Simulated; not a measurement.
# Al3GaN4 (Pm): H_i (antibonding, by N), q = 0, part 2 of 2

One charge state (0) of a hydrogen interstitial in Al3GaN4 (Pm), run in a cell of 96 host atoms with 1 H put in.

Plane-wave PAW DFT, PBEsol; relaxation and single points of a defect supercell.

So far: Starting point; Relaxing the atoms, PBEsol.

### Step 2. Relaxing the atoms, PBEsol (continued)

Level of this step: plane-wave PAW DFT, PBEsol; relaxation of all atoms of a defect supercell.

Relaxation path:

| step | energy less that of the first step (eV) | largest force component (eV/Å) |
| --- | --- | --- |
| 1 | 0.0000 | 2.9152 |
| 2 | -2.3582 | 1.5055 |
| 3 | -3.4492 | 0.9020 |
| 4 | -3.6211 | 1.0025 |
| 5 | -3.9660 | 0.9740 |
| 6 | -4.2058 | 0.4266 |
| 7 | -4.2686 | 0.2246 |
| 8 | -4.2873 | 0.0613 |
| 9 | -4.2883 | 0.0836 |
| 10 | -4.2895 | 0.0110 |
| 11 | -4.2895 | 0.0110 |

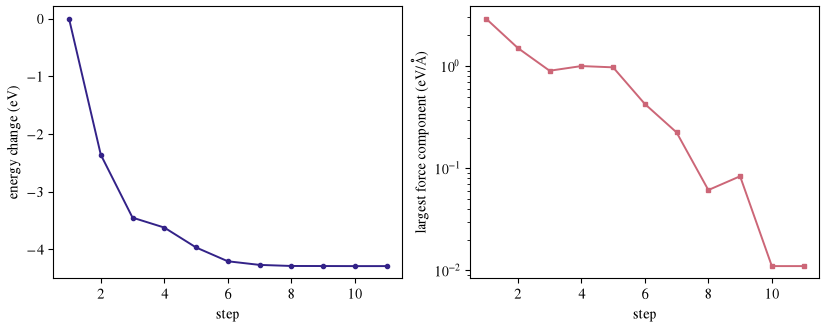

Energy and largest force along the relaxation.

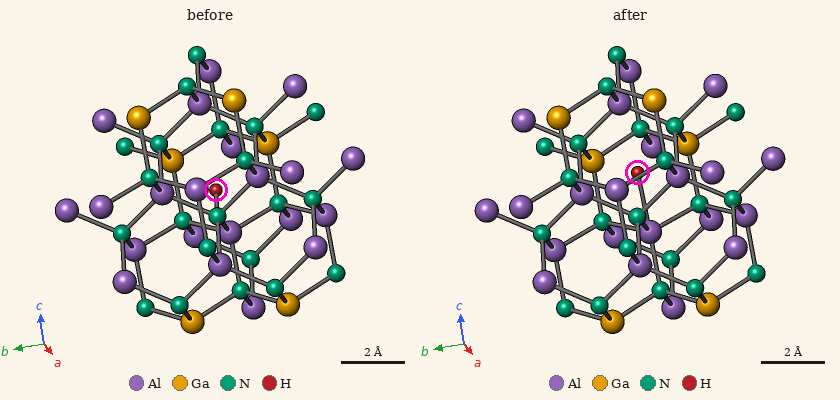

Before and after: the atoms that start within 5 Å of the centre. H97, which moves most, is ringed if it is among them.

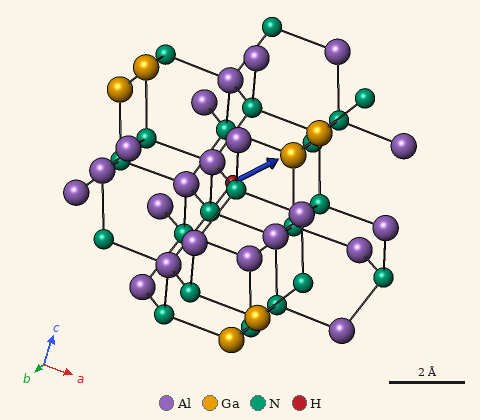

Displacements in the relaxation from the typed sites near the centre, exaggerated, the mean shift taken out; the longest in the cell stands for 1.07 Å.

The atoms that moved most (Å, from the sites as typed, ahead of the random displacement, the mean shift of all atoms taken out):

| atom | dx | dy | dz | length |
| --- | --- | --- | --- | --- |
| H97 | 0.722 | -0.001 | 0.790 | 1.071 |
| N78 | -0.032 | 0.000 | -0.028 | 0.042 |
| N96 | 0.020 | 0.024 | -0.024 | 0.040 |
| N80 | 0.020 | -0.025 | -0.023 | 0.040 |
| Al66 | -0.015 | 0.000 | -0.029 | 0.033 |
| N77 | -0.029 | -0.015 | 0.000 | 0.032 |
| N93 | -0.028 | 0.015 | 0.000 | 0.032 |
| N79 | 0.015 | 0.001 | 0.018 | 0.024 |

The largest force component ends at 0.0110 eV/Å, within the tolerance of 0.02 eV/Å. The energy fell by 4.29 eV, counted from the randomly displaced start.

Neighbours of H97 at the end:

| atom | distance (Å) |
| --- | --- |
| Al73 | 1.944 |
| Ga76 | 1.992 |
| Ga92 | 1.994 |
| N78 | 2.098 |
| N77 | 2.163 |
| N93 | 2.165 |
| N80 | 2.367 |
| N96 | 2.369 |
| N79 | 2.415 |

### Step 3. Single point on the relaxed structure

The relaxed structure is kept and the sampling changed to a 2×2×2 shifted mesh. This run also reports how far each state near the gap is spread, and the spin density at the nuclei.

The sampling is now a 2×2×2 shifted mesh.

The input, q0_M1.point/input.yaml:

```yaml
crystal:
  checkpoint: "../q0_M1.relax.run"
  host: checkpoint
basis:
  ecutwfc: 420
  xc_grid: 2
hamiltonian:
  xc: pbesol
kpoints:
  mp_grid: { grid: [2, 2, 2], shift: [0.5, 0.5, 0.5] }
magnetization:
  spin_polarized: true
  initial_magnetization: 1
  spin_locking: { lock_magnetization: hard }
scf:
  occupations: { method: fermi_dirac, width: 0.01 }
  max_iter: 60
output:
  forces: true
  eigenvalues: true
  charged_corrections:
    epsilon: [4.99, 4.79, 4.8]
    static_epsilon: [9.98, 8.63, 8.67]
    defect_position: [0.594328, 0.5, 0.673673]
  eigenstates: { localisation: true }
  populations: true
  efg: {}
  band_densities: [{ bands: [v1, v1] }, { bands: [c1, c1] }]
  write_density: true
  write_potential: true
  volumetric_format: npy
checkpoint:
  read: "../q0_M1.relax.run"
  write: "../q0_M1.point.run"
  compress: false
  write_wavefunctions: false
  write_every: 100000
```

Launch:

```bash
> dft run input.yaml --threads 4 --pin off --max-ram 7536MiB --backend cpu --events-out ev --progress --plain --runs-dir out
```

Numbers of over 12 decimals in the logs are rounded to 6 here.

The program printed:

```text
[...]
crystal.checkpoint: the structure is that of <dir>, a `relax` run, at its step 11: its result, under pbesol at a charge of 0 e; 97 atoms read, 0 with a starting moment; crystal.structure_sha256 for this input is
[...]
Crystal: 97 atoms, lattice volume = 1026.364 Å³
Basis set: ecut = 420 eV, 20007 PW (Γ), exchange–correlation on 144×128×150 points (8 copies of the dense FFT grid, shifted against one another)
Bands: 350, of which v1, the nominal top of the filled ones, is band 253 counted from 1 (252 counted from 0)
Symmetry: 1 space group operations
[...]
k-points: 4 of 8 (time reversal used)
[...]
Starting moments: Σ|m| = 1 μB on 97 of 97 sites; this step starts from the density that it was given
[...]
SCF iter   5: F=-82101.156666 eV  HF=-82101.156666 eV  |F-HF|=8.05e-9  |Δ(HF+E_count)|=   1.92e-8  Δρ=5.34e-7 (↑5.34e-7 ↓5.27e-7)  dr2=9.19e-9  dr2_m=4.75e-10  M=1.000 μB ∫|m|=1.063 μB  ethr=1.23e-11  ⟨swp⟩=6.0  Hψ=12068  notcnv=0
SCF 1 converged in 5 iterations: F = -82101.156666 eV  dr2 = 9.19e-9
[...]
SCF converged after 5 iterations
Magnetization: 1.0000 μB (253.0000 up, 252.0000 down)
Absolute magnetization: 1.0661 μB (∫|ρ↑−ρ↓|, with the PAW one-centre terms)
[...]
Per-site moments (μB) at R_I (Å): [(9.678281385974874e-5, 0.775549), (-3.930239183216019e-6, 0.781635), (3.343597762135311e-6, 0.781912), [... 94 left out ...]
Free energy (F): -82101.156666 eV
[...]
Internal energy: -82101.156666 eV  (E = F + TS)
E sigma→0 (E₀):  -82101.156666 eV
Fermi energy:    9.115328 (↑ 10.264548, ↓ 8.625096) eV
[...]
--- Forces (eV/Å), atoms counted from 1 ---
  atom   1  Al    -0.00000836     0.00242494     0.00486268
  atom   2  Al     0.00212040    -0.00076511     0.00068361
  [... 70 atoms left out ...]
  atom  73  Al     0.00214524    -0.00103235    -0.01064666
  [... 1 atom left out ...]
  atom  75  Al     0.00138266    -0.00280292    -0.00101061
  atom  76  Ga     0.00327723    -0.00430473     0.00298357
  atom  77  N      0.00292328     0.00393769    -0.00243507
  atom  78  N      0.00246620     0.00271503     0.00033279
  [... 1 atom left out ...]
  atom  80  N     -0.00148307     0.00026548     0.00276414
  [... 10 atoms left out ...]
  atom  91  Al    -0.00193332     0.00571326    -0.00447580
  [... 1 atom left out ...]
  atom  93  N      0.00068438    -0.00086111     0.00070486
  [... 2 atoms left out ...]
  atom  96  N     -0.00556419    -0.00125388     0.00791381
  atom  97  H     -0.00120619     0.00295970    -0.00016742
  max |Σ_I F_I| component: 8.87e-6 eV/Å
--- PAW observables at the nuclei: V_zz in 10²¹ V/m², potentials from the cell's mean, atoms counted from 1 ---
  [... 144 lines on atoms farther from the defect left out ...]
  atom  73  Al V_zz =    +0.759521   η = 0.0926   by run symmetry: allowed
            electrostatic potential = -1231.891524 V   contact ρ = 10039.891021 e/Å³   contact ρ_s (e/Å³): all electrons -0.058991, valence -0.056281
  [... 2 lines on atoms farther from the defect left out ...]
  atom  75  Al V_zz =    +0.354793   η = 0.4294   by run symmetry: allowed
[...]
atom  76  Ga V_zz =    +2.159738   η = 0.3472   by run symmetry: allowed
[...]
atom  77  N  V_zz =    +1.789876   η = 0.0726   by run symmetry: allowed
[...]
atom  78  N  V_zz =    +0.517822   η = 0.3261   by run symmetry: allowed
[...]
atom  80  N  V_zz =    +1.963854   η = 0.0327   by run symmetry: allowed
[...]
atom  91  Al V_zz =    +0.357873   η = 0.4102   by run symmetry: allowed
[...]
atom  93  N  V_zz =    +1.788070   η = 0.0769   by run symmetry: allowed
[...]
atom  96  N  V_zz =    +1.964281   η = 0.0351   by run symmetry: allowed
[...]
atom  97  H  V_zz =    -0.179046   η = 0.5939   by run symmetry: allowed
[...]
--- Band table (eV; the first three rows and the last of 8) ---
[...]
[... further k-points left out ...]
--- Löwdin populations: 97 sites ---
  site symbol       q [e]    m [muB]
     0     Al      1.9144     0.0003
     1     Al      1.9116    -0.0001
  [... 70 atoms left out ...]
    72     Al      1.9552     0.0087
  [... 1 atom left out ...]
    74     Al      1.9258    -0.0025
    75     Ga     12.3067     0.0015
    76      N      5.9219     0.0644
    77      N      5.9792     0.0792
  [... 1 atom left out ...]
    79      N      5.9291     0.0595
  [... 10 atoms left out ...]
    90     Al      1.9258    -0.0025
  [... 1 atom left out ...]
    92      N      5.9219     0.0641
  [... 2 atoms left out ...]
    95      N      5.9292     0.0591
    96      H      0.9621     0.4954
  spilling = 0.005492 (of n_electrons = 505.000000)
--- Band densities, each state counted as filled ---
  window                                       electrons  max residual (eV)  cut levels
  bands: [v1, v1]                    1.000000 + 1.000000             7.7e-5           0
  bands: [c1, c1]                    1.000000 + 1.000000             6.7e-5           0
```

The job ended after 6.6 min (4 threads of Arm Neoverse V1, shared host; peak memory 6.6 GiB; 26 min of CPU time).

Reading the cycles: dr2 is the Hartree energy of the density residual (eV), the measure of convergence; HF is the Harris–Foulkes estimate of the energy, which meets the free energy F at convergence.

Under PBEsol at a 2×2×2 shifted mesh the largest force component on this structure is 0.01 eV/Å.

From eigenstates.tsv, first k-point; energies on the run's zero. The participation number counts the atoms that a state is spread over, of 97; bands count from 0.

| spin | band | energy (eV) | occupation | participation | largest share on | share |
| --- | --- | --- | --- | --- | --- | --- |
| down | 246 | 7.301 | 1.00 | 61.1 | N63 | 0.03 |
| down | 247 | 7.305 | 1.00 | 47.7 | N55 | 0.04 |
| down | 248 | 7.346 | 1.00 | 43.9 | N47 | 0.04 |
| down | 249 | 7.365 | 1.00 | 62.2 | N79 | 0.02 |
| down | 250 | 7.536 | 1.00 | 61.0 | N71 | 0.02 |
| down | 251 | 7.551 | 1.00 | 53.9 | N79 | 0.03 |
| down | 252 | 9.692 | 0.00 | 5.1 | H97 | 0.41 |
| down | 253 | 11.996 | 0.00 | 84.9 | N95 | 0.02 |
| down | 254 | 12.382 | 0.00 | 88.2 | Al90 | 0.02 |
| down | 255 | 12.720 | 0.00 | 88.9 | Ga60 | 0.02 |
| down | 256 | 12.868 | 0.00 | 92.3 | Al25 | 0.02 |
| up | 247 | 7.295 | 1.00 | 48.2 | N55 | 0.04 |
| up | 248 | 7.335 | 1.00 | 43.9 | N71 | 0.04 |
| up | 249 | 7.352 | 1.00 | 61.7 | N15 | 0.02 |
| up | 250 | 7.524 | 1.00 | 60.9 | N71 | 0.02 |
| up | 251 | 7.539 | 1.00 | 54.4 | N71 | 0.03 |
| up | 252 | 8.544 | 1.00 | 6.6 | H97 | 0.35 |
| up | 253 | 11.983 | 0.00 | 84.9 | N95 | 0.02 |
| up | 254 | 12.373 | 0.00 | 88.1 | Al90 | 0.02 |
| up | 255 | 12.711 | 0.00 | 88.9 | Ga60 | 0.02 |
| up | 256 | 12.861 | 0.00 | 92.5 | Al75 | 0.02 |
| up | 257 | 12.971 | 0.00 | 85.8 | Ga68 | 0.02 |

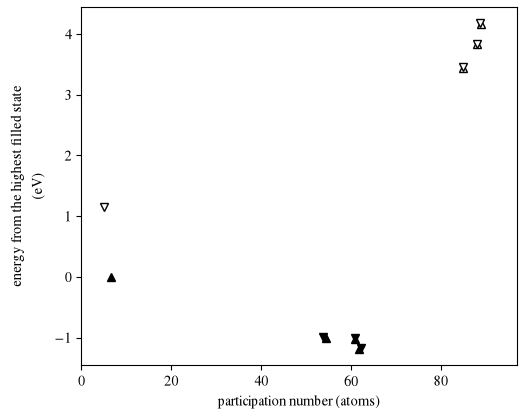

States next to the filling edge at the first k-point: energy against spread. Filled marks are occupied, open marks empty; triangles up and down are the spins.

Under PBEsol at the first k-point of a 2×2×2 shifted mesh, the highest filled state is spin up, spread over 7 of 97 atoms, and the lowest empty one, 1.15 eV above it, is spin down, spread over 5 of 97 atoms.

Valence electrons by atom (Löwdin), nearest atoms first, with the excess over far atoms of the same element, which can also hold differences between inequivalent host sites (the log counts sites from 0):

| atom | distance from the centre (Å) | electrons | excess |
| --- | --- | --- | --- |
| N78 | 1.07 | 5.979 | 0.033 |
| H97 | 1.07 | 0.962 | - |
| Al73 | 1.84 | 1.955 | 0.039 |
| Al75 | 1.84 | 1.926 | 0.009 |
| Al91 | 1.85 | 1.926 | 0.009 |
| N77 | 2.38 | 5.922 | -0.024 |
| N93 | 2.38 | 5.922 | -0.024 |
| N80 | 2.73 | 5.929 | -0.017 |

The largest moments in the atoms' spheres: H97 0.42, N78 0.07, N77 0.05, N93 0.05, N80 0.04, N96 0.04 μB.

Contact couplings A = (2/3) μ0 ge μB gN μN ρs / (2S h), for each element's most abundant magnetic isotope:

| atom | isotope | distance from the centre (Å) | contact spin density (e/Å³) | A (MHz) |
| --- | --- | --- | --- | --- |
| H97 | 1H | 1.07 | 1.52 | 1006.2 |
| Ga76 | 69Ga | 2.79 | -0.270 | -43.0 |
| Ga92 | 69Ga | 2.79 | -0.266 | -42.4 |
| Al66 | 27Al | 2.96 | 0.179 | 31.0 |
| Al58 | 27Al | 4.21 | 0.118 | 20.3 |
| Al90 | 27Al | 4.22 | 0.117 | 20.2 |
| N78 | 14N | 1.07 | 0.293 | 14.0 |
| N77 | 14N | 2.38 | 0.228 | 10.9 |
| N93 | 14N | 2.38 | 0.226 | 10.8 |
| Al73 | 27Al | 1.84 | -0.0590 | -10.2 |

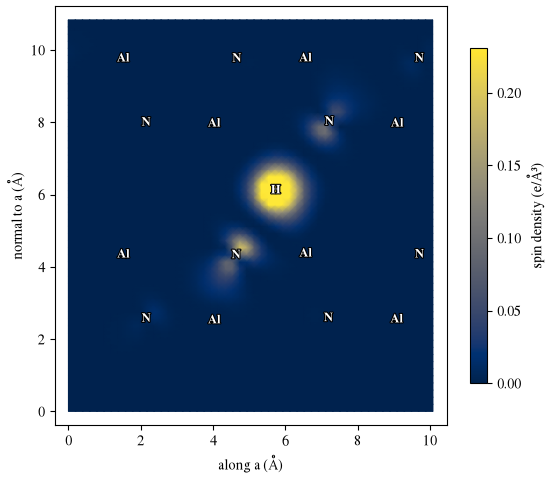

Spin density in the ac plane at fractional y = 0.500, through the centre, with atoms of Al and N and H within 0.45 Å of it.

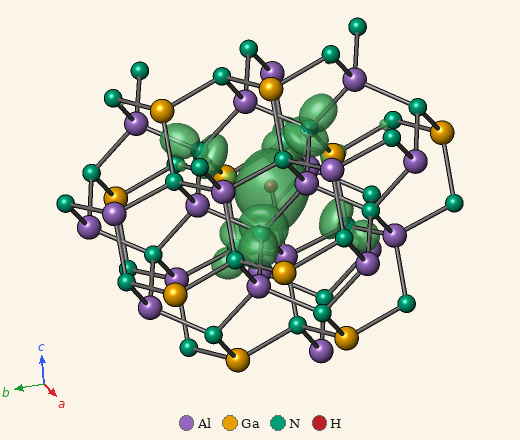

Surface of spin density = 0.015 e/Å³, which holds about 70 % of the integral of its size. Atoms within 5.5 Å of the centre are drawn.

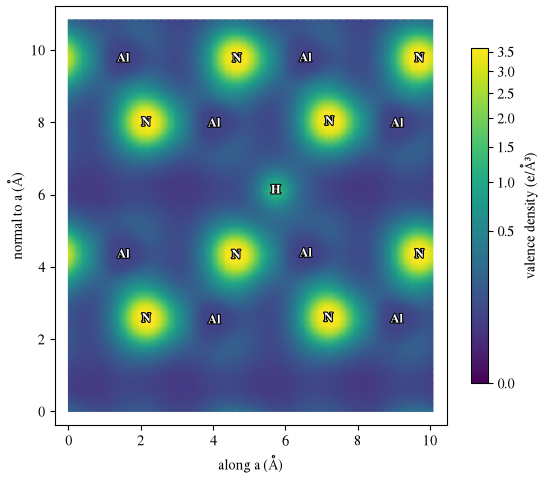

Valence density in the ac plane at fractional y = 0.500, through the centre, with atoms of Al and N and H within 0.45 Å of it. It is the smooth field of the valence electrons, not physical close to the nuclei. The colour scale is stretched toward low values.

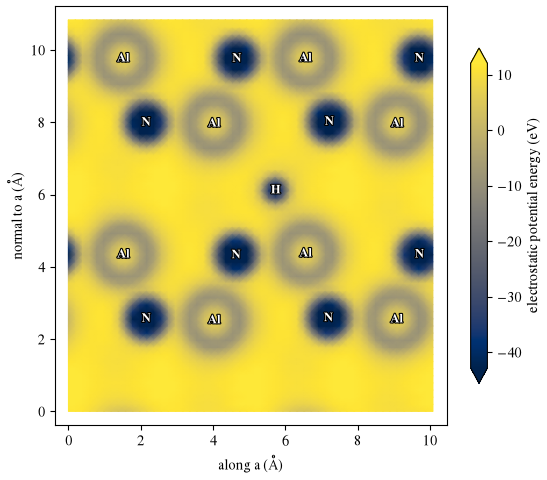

Electrostatic potential energy in the ac plane at fractional y = 0.500, through the centre, with atoms of Al and N and H within 0.45 Å of it. With pseudopotentials it is smooth inside the atoms' cores, unlike the true potential.

From the caveats of place-levels on the PBEsol run of this state at a 2×2×2 shifted mesh, each cut to its opening words:

- charge 0 (1 μB): flagged: stability check not made

### Step 4. What came out

| Item | Value |
| --- | --- |
| charge | 0 |
| total moment | 1.00 μB, locked in the input |
| energy gained in the first finished relaxation of this state as set up | 4.29 eV, from the start as set up |
| largest displacement from the places given at the start | 1.07 Å |
| neighbours of H97 | Al 1.94, Ga 1.99, Ga 1.99, N 2.10, N 2.16, N 2.16 Å |
| highest filled state at the first k-point | spin up, spread over 7 of 97 atoms |
| lowest empty state at the first k-point | 1.15 eV above it, spin down, spread over 5 of 97 atoms |
| largest moment in an atom's sphere | 0.42 μB on H97 |
| largest contact hyperfine coupling | 1006 MHz (1H, H97) |

In words: At charge 0 the cell relaxes by 4.29 eV from its start (a figure that depends in part on that start) in its first finished relaxation; after the last one (PBEsol) atoms stand up to 1.07 Å from the places given at the start; at the first k-point the highest filled state is spread over 7 of 97 atoms and the lowest empty one lies 1.15 eV above it. place-levels (PBEsol) holds charge 0 at 1 μB, and puts (+1/0) at 2.95 eV (no change of the lowest state) and (0/−1) at 1.80 eV (no change of the lowest state) above the valence top, with a gap of 3.48 eV. The energy fell by 4.290 eV from the randomly displaced start; against the sites as typed, H97 ends farthest off, by 1.07 Å, once the mean shift is taken out. H97 ends 1.07 Å from where it was put, so the defect's name tells the start alone. Limits: PBEsol makes the gap too small and tends to spread out bound carriers.

[Logs are printed without paths, hosts, clocks, repeated set-up lines and the standing remarks that a program may print on its own settings, such as how far it seeks lower states.]

[Hosts, paths, dates, database ids (printed as entryN), source tags and the programs' standing remarks are cut or masked in the printed files.]

[A defect's name tells the site on which it was built; relaxed atoms can leave that site.]

[For some hosts the program warned that the k-mesh of the response run may be too coarse for force constants and the static dielectric constant; such warnings are not shown here.]
